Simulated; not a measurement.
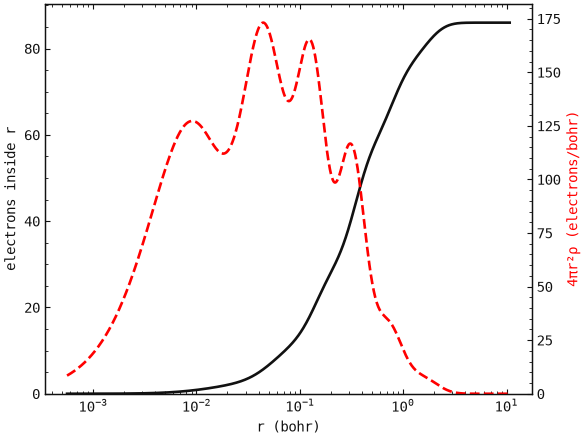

The Ac³⁺ ion; electrons: [Rn]. Computed with the in-house radial solver: scalar-relativistic Kohn-Sham, PBEsol, spin-unpolarised, spherical densities, point nucleus.

```
Z 89
configuration [Rn] 7s0 5f0
relativity scalar-relativistic
functional pbe_sol,pbe_sol
spin unpolarised
nucleus point
c 137.035999084
```

The run was one of a batch (task.json lists them), launched with:
```bash
python run_ks.py task.json out
```

The plot shows the number of electrons inside radius r (solid) and the radial density 4πr²ρ (dashed).

Question: Describe it and give its main numbers.

Answer: The count levels off at 86 electrons. Half of them lie within 0.337 bohr, 90 % within 1.29 bohr and 99 % within 2.62 bohr. The radial density has minima at 0.0183, 0.0783 and 0.220 bohr, where the count stands at 1.9, 10.9 and 30.1; these part the shells that the density resolves.

Time and hardware: the run behind this took 0.18 s (wall time) on one thread of AMD EPYC 7R43. The host was shared with other jobs.
